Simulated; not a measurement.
# MoP4: a relaxation, part 2 of 3

The task: find the equilibrium cell of MoP4.

DFT PBEsol, scalar-relativistic, plane waves, PAW. The steps go on from the part before.

## Step 3: Rough relaxation on the coarse mesh

input.yaml reads:

```yaml
crystal:
  lattice:
    - [2.6565, -5.5695, 0.0]
    - [2.6565, 5.5695, 0.0]
    - [-2.05152, 0.0, 5.44644]
  atoms:
    - { symbol: Mo, position: [0.93759, 0.06241, 0.25] }
    - { symbol: Mo, position: [0.06241, 0.93759, 0.75] }
    - { symbol: P, position: [0.18518, 0.36236, 0.67797] }
    - { symbol: P, position: [0.63764, 0.81482, 0.82203] }
    - { symbol: P, position: [0.81482, 0.63764, 0.32203] }
    - { symbol: P, position: [0.36236, 0.18518, 0.17797] }
    - { symbol: P, position: [0.05273, 0.49503, 0.18996] }
    - { symbol: P, position: [0.50497, 0.94727, 0.31004] }
    - { symbol: P, position: [0.94727, 0.50497, 0.81004] }
    - { symbol: P, position: [0.49503, 0.05273, 0.68996] }
basis:
  ecutwfc: 420
kpoints:
  mp_grid: { grid: [4, 4, 4] }
hamiltonian:
  xc: pbesol
scf:
  occupations: { method: gaussian, width: 0.1 }
output:
  forces: true
  stress: true
  eigenvalues: true
relax:
  adjacent_minimum: "off"
  f_tol: 0.05
  max_steps: 80
  cell: { stress_tol: 0.5 }
```

Started as:

```console
> dft run input.yaml --threads 2 --pin off --max-ram 5120MiB --backend cpu --events-out ev --progress --plain --runs-dir out
```

The program printed:

```text
Warning: RAYON_NUM_THREADS=2 ignored (pool sized by the plan → 2); use --threads N
Engine: dft, x86_64-unknown-linux-gnu
Pseudopotentials: kind: paw
Pseudopotential: Mo, paw, valence charge 14, recommended cutoff 420 eV (normal), Mo.paw
Pseudopotential: P, paw, valence charge 5, recommended cutoff 420 eV (normal), P.paw
Functional definition: PBEsol
  exchange = pbesol_x
  correlation = pbesol_c
Crystal: 10 atoms, lattice volume = 161.164 Å³
Basis set: ecut = 420 eV, 3149 PW (Γ), exchange–correlation on 90×90×80 points (8 copies of the dense FFT grid, shifted against one another)
Bands: 44, of which v1, the nominal top of the filled ones, is band 34 counted from 1 (33 counted from 0)
Symmetry: 4 space group operations
Space group: C2/c (ITA 15), of the structure as read, at distance tolerance 5.4e-5 Å
k-points: 24 of 64
Non-local potential: Mo, projectors of the file, l = 0: 3, l = 1: 2, l = 2: 2, l = 3: 1
Non-local potential: P, projectors of the file, l = 0: 2, l = 1: 2, l = 2: 2
PAW form: soft (Blöchl's): semilocal exchange-correlation on the pseudo side does not see the compensation charge
PAW frozen core: Mo, regenerated for the run's functional, and the local potential with it (the file was generated under x = pbe(κ = 0.804, μ = 0.2195149727645171), c = pbe(β = 0.06672455060314922))
PAW frozen core: P, regenerated for the run's functional, and the local potential with it (the file was generated under x = pbe(κ = 0.804, μ = 0.2195149727645171), c = pbe(β = 0.06672455060314922))
PAW one-centre angular grid: Mo, 590 points (default); XC on 64 Gauss nodes
PAW one-centre angular grid: P, 110 points (default); XC on 64 Gauss nodes
Initial density: superposition of atomic densities (neutral atoms: chi_scale 0, normalization atom), corrected by the library's trained network
Initial wavefunctions: pseudopotential atomic-orbital guess
Functional: x = pbesol(κ = 0.804, μ = 0.12345679012345678), c = pbesol(β = 0.046)
SCF iter   1: F=—  HF=-15719.198945 eV  |F-HF|=—  |Δ(HF+E_count)|=         —  Δρ=6.85e-3  dr2=8.26e-2  ethr=1.77e-3  ⟨swp⟩=8.2  Hψ=5307  notcnv=0
preconditioner: auto → Kerker (q_TF=auto, 2.363 Å⁻¹)  [metal: Δε(μ)=0.075 eV  Ē_g=8.192 eV  σ=0.100 eV  W_gap=0.40  n_scr=36 (ndim 8)  ℏωp=21.1 eV  f_vac=0.000  D(μ)=0.69/eV (n_scr^D=0)]
SCF iter   2: F=—  HF=-15719.190524 eV  |F-HF|=—  |Δ(HF+E_count)|=   8.42e-3  Δρ=3.56e-3  dr2=1.89e-2  ethr=1.21e-4  ⟨swp⟩=1.4  Hψ=1337  notcnv=0  defer=1
SCF iter   3: F=—  HF=-15719.187584 eV  |F-HF|=—  |Δ(HF+E_count)|=   2.94e-3  Δρ=6.04e-4  dr2=8.92e-4  ethr=2.79e-5  ⟨swp⟩=2.8  Hψ=1644  notcnv=0  defer=1
SCF iter   4: F=—  HF=-15719.187518 eV  |F-HF|=—  |Δ(HF+E_count)|=   6.59e-5  Δρ=1.71e-4  dr2=1.16e-4  ethr=1.31e-6  ⟨swp⟩=2.5  Hψ=1604  notcnv=0  defer=1
SCF iter   5: F=—  HF=-15719.187514 eV  |F-HF|=—  |Δ(HF+E_count)|=   4.42e-6  Δρ=5.17e-5  dr2=1.06e-5  ethr=1.70e-7  ⟨swp⟩=2.4  Hψ=1552  notcnv=0  defer=1
SCF iter   6: F=—  HF=-15719.187499 eV  |F-HF|=—  |Δ(HF+E_count)|=   1.41e-5  Δρ=1.27e-5  dr2=3.46e-7  ethr=1.56e-8  ⟨swp⟩=2.0  Hψ=1399  notcnv=0  defer=1
SCF iter   7: F=-15719.187499 eV  HF=-15719.187499 eV  |F-HF|=1.86e-9  |Δ(HF+E_count)|=   1.17e-8  Δρ=2.40e-6  dr2=1.15e-8  ethr=1.47e-10  ⟨swp⟩=11.5  Hψ=5288  notcnv=0
SCF 1 converged in 7 iterations: F = -15719.187499 eV  dr2 = 1.15e-8
relax step   1: F+E_penalty+E_count = -15719.18749940 eV  Δ(F+E_penalty+E_count) = +0.000e0 eV  max|allowed force component| = 9.360e-1 eV/Å  Δτ_max = 0.0000 Å  P = -0.645 GPa  Ω = 161.164 Å³  (7 SCF iters, dr2 threshold 1.00e-7 eV, accepted)
Crystal: 10 atoms, lattice volume = 160.634 Å³
Basis set: ecut = 420 eV, 3129 PW (Γ), exchange–correlation on 90×90×80 points (8 copies of the dense FFT grid, shifted against one another)
Initial density: handed on by an earlier stage of this run
Initial wavefunctions: those handed on with the density
iter 1 solved again at ethr=2.39e-4 eV; its pass at ethr=3.10e-3 eV (dr2=1.63e-1 eV) is discarded
SCF iter   1: F=—  HF=-15719.417095 eV  |F-HF|=—  |Δ(HF+E_count)|=         —  Δρ=1.26e-2  dr2=1.68e-1  ethr=2.39e-4  ⟨swp⟩=1.6  Hψ=5911  notcnv=0
preconditioner: auto → Kerker (q_TF=auto, 2.364 Å⁻¹)  [metal: Δε(μ)=0.044 eV  Ē_g=8.258 eV  σ=0.100 eV  W_gap=0.24  n_scr=36 (ndim 8)  ℏωp=21.1 eV  f_vac=0.000  D(μ)=0.97/eV (n_scr^D=0)]
SCF iter   2: F=—  HF=-15719.387765 eV  |F-HF|=—  |Δ(HF+E_count)|=   2.93e-2  Δρ=7.15e-3  dr2=5.38e-2  ethr=2.39e-4  ⟨swp⟩=1.4  Hψ=1071  notcnv=0
preconditioner: auto → Resta (q_TF=auto, 2.364 Å⁻¹)  ε∞=7.6  [insulator: Δε(μ)=0.278 eV  Ē_g=8.252 eV  σ=0.100 eV  W_gap=0.53  n_scr=36 (ndim 8)  ℏωp=21.1 eV  f_vac=0.000  D(μ)=1.00/eV (n_scr^D=0)  ε∞_Penn≈7.6]
SCF iter   3: F=—  HF=-15719.373734 eV  |F-HF|=—  |Δ(HF+E_count)|=   1.40e-2  Δρ=6.11e-4  dr2=8.04e-4  ethr=7.92e-5  ⟨swp⟩=3.0  Hψ=1859  notcnv=0
SCF iter   4: F=—  HF=-15719.373593 eV  |F-HF|=—  |Δ(HF+E_count)|=   1.41e-4  Δρ=1.75e-4  dr2=5.56e-5  ethr=1.18e-6  ⟨swp⟩=2.5  Hψ=1513  notcnv=0
SCF iter   5: F=—  HF=-15719.373593 eV  |F-HF|=—  |Δ(HF+E_count)|=   2.35e-7  Δρ=3.26e-5  dr2=2.14e-6  ethr=8.17e-8  ⟨swp⟩=2.5  Hψ=1617  notcnv=0
SCF iter   6: F=-15719.373593 eV  HF=-15719.373593 eV  |F-HF|=4.68e-9  |Δ(HF+E_count)|=   2.02e-7  Δρ=8.21e-6  dr2=1.41e-7  ethr=1.47e-9  ⟨swp⟩=8.9  Hψ=4735  notcnv=0
SCF 2 converged in 6 iterations: F = -15719.373593 eV  dr2 = 1.41e-7
relax step   2: F+E_penalty+E_count = -15719.37359336 eV  Δ(F+E_penalty+E_count) = -1.861e-1 eV  max|allowed force component| = 6.110e-1 eV/Å  Δτ_max = 0.1109 Å  P = -1.931 GPa  Ω = 160.634 Å³  energy of the carried Pulay correction = +1.158e-4 eV  (6 SCF iters, dr2 threshold 1.00e-6 eV, accepted)
Crystal: 10 atoms, lattice volume = 159.499 Å³
Basis set: ecut = 420 eV, 3113 PW (Γ), exchange–correlation on 90×90×80 points (8 copies of the dense FFT grid, shifted against one another)
iter 1 solved again at ethr=3.15e-5 eV; its pass at ethr=3.10e-3 eV (dr2=2.14e-2 eV) is discarded
SCF iter   1: F=—  HF=-15719.433376 eV  |F-HF|=—  |Δ(HF+E_count)|=         —  Δρ=4.87e-3  dr2=2.16e-2  ethr=3.15e-5  ⟨swp⟩=2.1  Hψ=5471  notcnv=0
preconditioner: auto → Resta (q_TF=auto, 2.367 Å⁻¹)  ε∞=7.5  [insulator: Δε(μ)=0.111 eV  Ē_g=8.301 eV  σ=0.100 eV  W_gap=0.54  n_scr=36 (ndim 8)  ℏωp=21.2 eV  f_vac=0.000  D(μ)=0.82/eV (n_scr^D=0)  ε∞_Penn≈7.5]
SCF iter   2: F=—  HF=-15719.429076 eV  |F-HF|=—  |Δ(HF+E_count)|=   4.30e-3  Δρ=2.71e-3  dr2=6.59e-3  ethr=3.15e-5  ⟨swp⟩=1.2  Hψ=1062  notcnv=0
SCF iter   3: F=—  HF=-15719.427396 eV  |F-HF|=—  |Δ(HF+E_count)|=   1.68e-3  Δρ=1.82e-4  dr2=4.27e-5  ethr=9.69e-6  ⟨swp⟩=2.8  Hψ=1876  notcnv=0
SCF iter   4: F=—  HF=-15719.427379 eV  |F-HF|=—  |Δ(HF+E_count)|=   1.71e-5  Δρ=3.98e-5  dr2=2.48e-6  ethr=6.28e-8  ⟨swp⟩=2.4  Hψ=1641  notcnv=0
iter 5 did not close the SCF: its close was put off for the readings that it lacked (scf_convergence_deferred on its scf_iter line)
SCF iter   5: F=-15719.427379 eV  HF=-15719.427379 eV  |F-HF|=1.43e-8  |Δ(HF+E_count)|=   3.92e-7  Δρ=8.83e-6  dr2=1.52e-7  ethr=3.64e-9  ⟨swp⟩=2.9  Hψ=1748  notcnv=0
SCF iter   6: F=-15719.427379 eV  HF=-15719.427379 eV  |F-HF|=1.39e-9  |Δ(HF+E_count)|=   2.49e-8  Δρ=2.27e-6  dr2=1.29e-8  ethr=2.24e-10  ⟨swp⟩=4.8  Hψ=4592  notcnv=0
SCF 3 converged in 6 iterations: F = -15719.427379 eV  dr2 = 1.29e-8
relax step   3: F+E_penalty+E_count = -15719.42737911 eV  Δ(F+E_penalty+E_count) = -5.379e-2 eV  max|allowed force component| = 8.868e-2 eV/Å  Δτ_max = 0.0395 Å  P = -0.398 GPa  Ω = 159.499 Å³  energy of the carried Pulay correction = +3.650e-4 eV  (6 SCF iters, dr2 threshold 1.00e-6 eV, accepted)
Crystal: 10 atoms, lattice volume = 159.175 Å³
Basis set: ecut = 420 eV, 3109 PW (Γ), exchange–correlation on 90×90×80 points (8 copies of the dense FFT grid, shifted against one another)
iter 1 solved again at ethr=2.40e-6 eV; its pass at ethr=3.10e-3 eV (dr2=1.63e-3 eV) is discarded
SCF iter   1: F=—  HF=-15719.431207 eV  |F-HF|=—  |Δ(HF+E_count)|=         —  Δρ=1.08e-3  dr2=1.67e-3  ethr=2.40e-6  ⟨swp⟩=3.0  Hψ=5259  notcnv=0
preconditioner: auto → Resta (q_TF=auto, 2.368 Å⁻¹)  ε∞=7.5  [insulator: Δε(μ)=0.113 eV  Ē_g=8.319 eV  σ=0.100 eV  W_gap=0.56  n_scr=36 (ndim 8)  ℏωp=21.2 eV  f_vac=0.000  D(μ)=0.72/eV (n_scr^D=0)  ε∞_Penn≈7.5]
SCF iter   2: F=—  HF=-15719.430958 eV  |F-HF|=—  |Δ(HF+E_count)|=   2.49e-4  Δρ=5.80e-4  dr2=3.64e-4  ethr=2.40e-6  ⟨swp⟩=1.4  Hψ=1067  notcnv=0
SCF iter   3: F=—  HF=-15719.430855 eV  |F-HF|=—  |Δ(HF+E_count)|=   1.03e-4  Δρ=8.70e-5  dr2=1.43e-5  ethr=5.35e-7  ⟨swp⟩=2.8  Hψ=1649  notcnv=0
iter 4 did not close the SCF: its close was put off for the readings that it lacked (scf_convergence_deferred on its scf_iter line)
SCF iter   4: F=-15719.430853 eV  HF=-15719.430853 eV  |F-HF|=2.03e-8  |Δ(HF+E_count)|=   2.23e-6  Δρ=1.53e-5  dr2=3.40e-7  ethr=2.10e-8  ⟨swp⟩=2.5  Hψ=1537  notcnv=0
iter 5 did not close the SCF: its close was put off for the readings that it lacked (scf_convergence_deferred on its scf_iter line)
SCF iter   5: F=-15719.430853 eV  HF=-15719.430853 eV  |F-HF|=1.84e-9  |Δ(HF+E_count)|=   1.66e-8  Δρ=3.40e-6  dr2=1.55e-8  ethr=5.00e-10  ⟨swp⟩=2.4  Hψ=1720  notcnv=0
SCF iter   6: F=-15719.430853 eV  HF=-15719.430853 eV  |F-HF|=7.09e-11  |Δ(HF+E_count)|=   1.37e-9  Δρ=5.22e-7  dr2=4.78e-10  ethr=2.28e-11  ⟨swp⟩=3.3  Hψ=3709  notcnv=0
SCF 4 converged in 6 iterations: F = -15719.430853 eV  dr2 = 4.78e-10
relax step   4: F+E_penalty+E_count = -15719.43085276 eV  Δ(F+E_penalty+E_count) = -3.474e-3 eV  max|allowed force component| = 2.199e-2 eV/Å  Δτ_max = 0.0094 Å  P = +0.062 GPa  Ω = 159.175 Å³  energy of the carried Pulay correction = +4.365e-4 eV  (6 SCF iters, dr2 threshold 1.00e-6 eV, accepted)
Initial wavefunctions: pseudopotential atomic-orbital guess (no wavefunctions were taken with the density)
iter 1 solved again at ethr=1.81e-6 eV; its pass at ethr=3.10e-3 eV (dr2=1.23e-3 eV) is discarded
SCF iter   1: F=—  HF=-15719.430440 eV  |F-HF|=—  |Δ(HF+E_count)|=         —  Δρ=1.51e-5  dr2=4.12e-8  ethr=1.81e-6  ⟨swp⟩=3.0  Hψ=7780  notcnv=0
eigensolver tolerance schedule: the retry pair's looser diagonalisation over-reported the residual by 29925.56 of it (diagonalisation noise at an unbounded share of the residual, at the tolerance the schedule requests for it); recorded, not acted on — ethr = c·dr2/N_el stays at c = 1.0e-1
preconditioner: auto → Resta (q_TF=auto, 2.368 Å⁻¹)  ε∞=7.5  [insulator: Δε(μ)=0.111 eV  Ē_g=8.318 eV  σ=0.100 eV  W_gap=0.56  n_scr=36 (ndim 8)  ℏωp=21.2 eV  f_vac=0.000  D(μ)=0.73/eV (n_scr^D=0)  ε∞_Penn≈7.5]
SCF iter   2: F=—  HF=-15719.430425 eV  |F-HF|=—  |Δ(HF+E_count)|=   1.49e-5  Δρ=7.94e-6  dr2=1.19e-8  ethr=6.05e-11  ⟨swp⟩=4.0  Hψ=2689  notcnv=0
iter 3 did not close the SCF: its close was put off for the readings that it lacked (scf_convergence_deferred on its scf_iter line)
SCF iter   3: F=-15719.430425 eV  HF=-15719.430425 eV  |F-HF|=3.22e-10  |Δ(HF+E_count)|=   2.72e-8  Δρ=6.90e-7  dr2=5.41e-10  ethr=1.74e-11  ⟨swp⟩=2.0  Hψ=1911  notcnv=0
iter 4 did not close the SCF: its close was put off for the readings that it lacked (scf_convergence_deferred on its scf_iter line)
SCF iter   4: F=-15719.430425 eV  HF=-15719.430425 eV  |F-HF|=0.00e0  |Δ(HF+E_count)|=  1.46e-11  Δρ=2.41e-7  dr2=3.92e-11  ethr=1.00e-12  ⟨swp⟩=2.0  Hψ=1197  notcnv=0
iter 5 did not close the SCF: its close was put off for the readings that it lacked (scf_convergence_deferred on its scf_iter line)
SCF iter   5: F=-15719.430425 eV  HF=-15719.430425 eV  |F-HF|=3.64e-12  |Δ(HF+E_count)|=  5.46e-12  Δρ=6.52e-8  dr2=3.69e-12  ethr=1.00e-12  ⟨swp⟩=1.3  Hψ=1066  notcnv=0
iter 6 did not close the SCF: its close was put off for the readings that it lacked (scf_convergence_deferred on its scf_iter line)
SCF iter   6: F=-15719.430425 eV  HF=-15719.430425 eV  |F-HF|=0.00e0  |Δ(HF+E_count)|=    0.00e0  Δρ=8.28e-9  dr2=9.13e-14  ethr=1.00e-12  ⟨swp⟩=1.3  Hψ=1064  notcnv=0
SCF iter   7: F=-15719.430425 eV  HF=-15719.430425 eV  |F-HF|=5.46e-12  |Δ(HF+E_count)|=  3.64e-12  Δρ=1.95e-9  dr2=1.11e-14  ethr=1.00e-12  ⟨swp⟩=4.1  Hψ=3058  notcnv=0
SCF 5 converged in 7 iterations: F = -15719.430425 eV  dr2 = 1.11e-14
relax step   5: F+E_penalty+E_count = -15719.43042507 eV  Δ(F+E_penalty+E_count) = +4.277e-4 eV  max|allowed force component| = 2.199e-2 eV/Å  Δτ_max = 0.0000 Å  P = +0.059 GPa  Ω = 159.175 Å³  stress off target by 2.05e-1 GPa  SCF on the basis re-selected at this cell (its energy is not comparable with the rows above)  (7 SCF iters)
basis re-selected at this cell: Δ(F+E_penalty+E_count) = +4.277e-4 eV, ΔP = -0.003 GPa vs the last step (what re-selecting the basis moved, of the pressure what is left beyond the Pulay correction that the steps carried, after the strain that the cell walked since its last selection, with what the two solves' SCF thresholds leave and, on support functions, any second-order correction that the steps lacked; it is no measure of the basis error at this ecutwfc). This SCF's stress stands 2.05e-1 GPa from its target on what of the cell is left free (relax.cell.stress_tol is 5.00e-1 GPa) and its largest allowed force component is 2.20e-2 eV/Å (relax.f_tol is 5.00e-2 eV/Å): within both
SCF converged after 7 iterations
Free energy (F): -15719.430425 eV
Harris-Foulkes:  -15719.430425 eV  (|F-HF|=5.46e-12)
Internal energy: -15719.426769 eV  (E = F + TS)
E sigma→0 (E₀):  -15719.428597 eV
Entropy (-TS):   -0.003656 eV (-0.366 meV/atom)
Fermi energy:    12.067911 eV
--- Per-component energies (eV) ---
  E_band       = -174.391049
  E_kinetic    = 1464.390594
  E_local      = -3240.212811  (includes V_loc(G=0)·N_el)
  E_nonlocal   = 559.588778
  E_hartree    = 1174.202002
  E_xc         = -861.803138
  E_vxc        = -954.425522  (∫ρ·V_xc dr)
  E_paw        = -10721.182557  (= ΣΔE_a)
  E_vpaw       = -352.136203  (= ΣTr[D̂ρ^β])
  E_aug_tail   = 0.000104  (compensation charges beyond the density's cutoff)
  E_ewald      = -4095.197109
  E_core_change = 0.787367  (= ΣΔE_core)
  E_smearing   = -0.003656  (= −TS)
  E_closure    = 0.000000  (closes the sum)
  Σ components = -15719.430425   (vs F -15719.430425, Δ=0.00e0)
--- Forces (eV/Å), atoms counted from 1 ---
  atom   1  Mo     0.00000000    -0.00820369     0.00000000
  atom   2  Mo     0.00000000     0.00820369     0.00000000
  atom   3  P     -0.00443886     0.00158538     0.02198987
  atom   4  P      0.00443886     0.00158538    -0.02198987
  atom   5  P      0.00443886    -0.00158538    -0.02198987
  atom   6  P     -0.00443886    -0.00158538     0.02198987
  atom   7  P      0.00154884     0.00801175    -0.00552102
  atom   8  P     -0.00154884     0.00801175     0.00552102
  atom   9  P     -0.00154884    -0.00801175     0.00552102
  atom  10  P      0.00154884    -0.00801175    -0.00552102
  max |Σ_I F_I| component: 1.39e-17 eV/Å
--- Stress (GPa, compression-positive) ---
        0.115532       0.000000       0.111029
        0.000000      -0.006861       0.000000
        0.111029       0.000000       0.067545
  P = ⅓ Tr σ = 0.0587 GPa (0.587 kbar)
--- Band table (eV; the first three rows and the last of 24) ---
  k-point 0: bands = ["-48.7759", "-48.7551", "-23.2001", "-22.9954", "-22.9888", "-22.9765", "-22.8893", "-22.8703", "-4.1417", "-1.6011", "-0.2551", "0.1021", "0.7848", "1.3328", "2.5063", "4.5381", "4.6428", "5.1853", "5.2184", "5.7208", "6.3318", "6.8243", "7.1016", "7.1597", "7.7124", "8.1156", "8.3910", "8.5038", "8.7481", "9.4189", "10.9398", "11.3789", "11.4334", "11.7747", "12.3793", "12.4966", "13.2602", "14.3364", "14.4290", "14.5339", "14.6697", "15.5712", "15.6168", "15.6969"]
  k-point 1: bands = ["-48.7729", "-48.7581", "-23.1764", "-23.0464", "-22.9706", "-22.9638", "-22.8890", "-22.8747", "-3.8871", "-2.1925", "-0.2244", "0.0285", "0.9578", "1.3145", "3.0265", "4.1718", "4.7180", "5.1390", "5.3306", "6.1060", "6.4885", "6.5857", "7.0436", "7.3961", "7.5892", "7.8007", "8.1023", "8.6752", "9.4206", "9.6100", "10.1025", "10.4090", "11.5483", "12.1575", "12.6889", "12.9750", "13.4122", "13.9867", "14.1307", "14.3268", "14.7531", "15.1411", "15.6055", "15.6199"]
  k-point 2: bands = ["-48.7655", "-48.7655", "-23.1163", "-23.1163", "-22.9604", "-22.9604", "-22.8840", "-22.8840", "-3.1720", "-3.1720", "-0.1040", "-0.1040", "1.1540", "1.1540", "3.9009", "3.9009", "4.7669", "4.7669", "5.5116", "5.5116", "6.9714", "6.9714", "7.3653", "7.3653", "7.8076", "7.8076", "8.2328", "8.2328", "9.3770", "9.3770", "9.7416", "9.7416", "11.8083", "11.8083", "13.1968", "13.1968", "13.8727", "13.8727", "14.1513", "14.1513", "14.7629", "14.7629", "15.3913", "15.3913"]
  k-point 23: bands = ["-48.7655", "-48.7655", "-23.1166", "-23.1166", "-22.9603", "-22.9603", "-22.8841", "-22.8841", "-2.9487", "-2.9487", "-0.4518", "-0.4518", "0.9589", "0.9589", "3.5586", "3.5586", "4.7873", "4.7873", "6.1946", "6.1946", "7.0260", "7.0260", "7.1461", "7.1461", "8.6434", "8.6434", "9.1393", "9.1393", "9.4538", "9.4538", "9.6668", "9.6668", "10.4002", "10.4002", "13.3215", "13.3215", "13.3731", "13.3731", "13.8682", "13.8682", "14.6494", "14.6494", "15.1250", "15.1250"]
--- Relaxed structure (4 steps of the walk, 4 accepted, 1 SCFs on fresh bases) ---
  F+E_penalty+E_count = -15719.43042507 eV   max|allowed force component| = 2.199e-2 eV/Å   (the final SCF, on the basis selected at the relaxed cell)
  cell:  # Å, volume = 159.1747 Å³
    - [2.64661803351324, -5.55491662940903, 0.0028992998422067992]
    - [2.64661803351324, 5.55491662940903, 0.0028992998422067845]
    - [-2.0379442746021055, -7.817707960590702e-18, 5.411232173341792]
  atoms:
    - { symbol: Mo, position: [0.9419073564378144, 0.05809264356218555, 0.25] }
    - { symbol: Mo, position: [0.058092643562185575, 0.9419073564378145, 0.7500000000000002] }
    - { symbol: P, position: [0.18275425067736495, 0.37407140110892456, 0.6816858318495354] }
    - { symbol: P, position: [0.6259285988910755, 0.8172457493226352, 0.8183141681504649] }
    - { symbol: P, position: [0.8172457493226353, 0.6259285988910757, 0.3183141681504647] }
    - { symbol: P, position: [0.3740714011089247, 0.182754250677365, 0.1816858318495354] }
    - { symbol: P, position: [0.05687137242555841, 0.49717547791191224, 0.1899532675219562] }
    - { symbol: P, position: [0.502824522088088, 0.9431286275744417, 0.3100467324780439] }
    - { symbol: P, position: [0.9431286275744416, 0.5028245220880879, 0.8100467324780438] }
    - { symbol: P, position: [0.4971754779119122, 0.0568713724255584, 0.6899532675219563] }
```

It took 14 s on 2 threads of Intel Xeon 6975P-C (Granite Rapids), shared host; peak memory 0.59 GiB.

Step by step:

| step | E - E(step 1) (eV/cell) | largest force component (eV/Å) | pressure (GPa) | volume (Å³) |
| --- | --- | --- | --- | --- |
| 1 | 0.0000 | 0.9360 | -0.65 | 161.16 |
| 2 | -0.1861 | 0.6110 | -1.93 | 160.63 |
| 3 | -0.2399 | 0.0887 | -0.40 | 159.50 |
| 4 | -0.2434 | 0.0220 | 0.06 | 159.17 |
| 5 | -0.2429 | 0.0220 | 0.06 | 159.17 |

Step 1 is the start. Step 5 repeats the geometry before it on a plane-wave basis chosen anew for that cell, so its energy need not be comparable with the rows above.

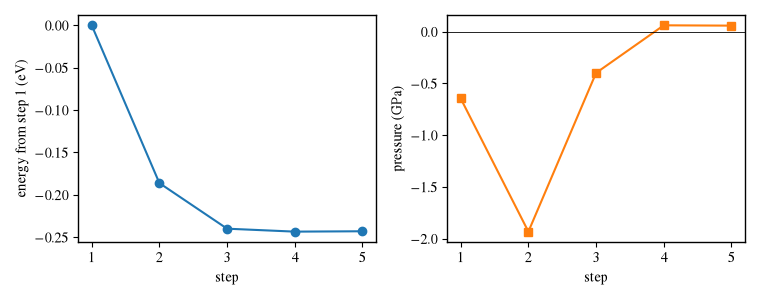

Energy and pressure along the relaxation.

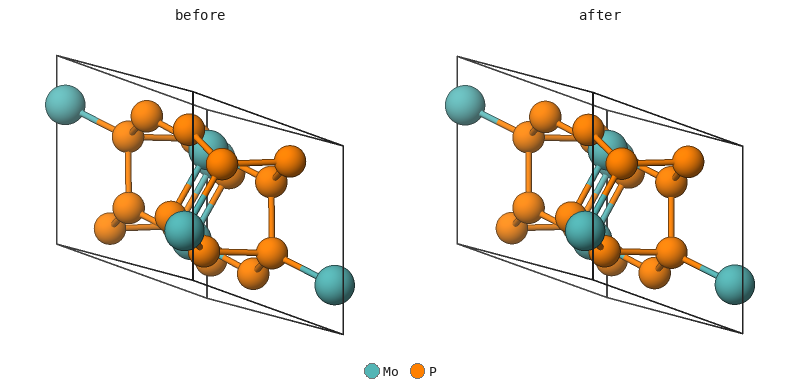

The structure before (left) and after (right) the relaxation, drawn at the same scale. The change is too small to see at this scale.

Lengths and angles in the start's conventional setting:

|  | before | after | change |
| --- | --- | --- | --- |
| a (Å) | 5.313 | 5.293 | -0.4 % |
| b (Å) | 11.139 | 11.110 | -0.3 % |
| c (Å) | 5.820 | 5.782 | -0.6 % |
| β (°) | 110.64 | 110.57 | -0.1 % |
| volume (Å³/atom) | 16.12 | 15.92 | -1.2 % |
| shortest distance (Å) | 2.230 | 2.196 | -1.5 % |
| space group (0.01 Å) | C2/c | C2/c | same |

The run keeps the 4 symmetry operations of the start, so it could not have lowered the symmetry.

[end of part 2 of 3]
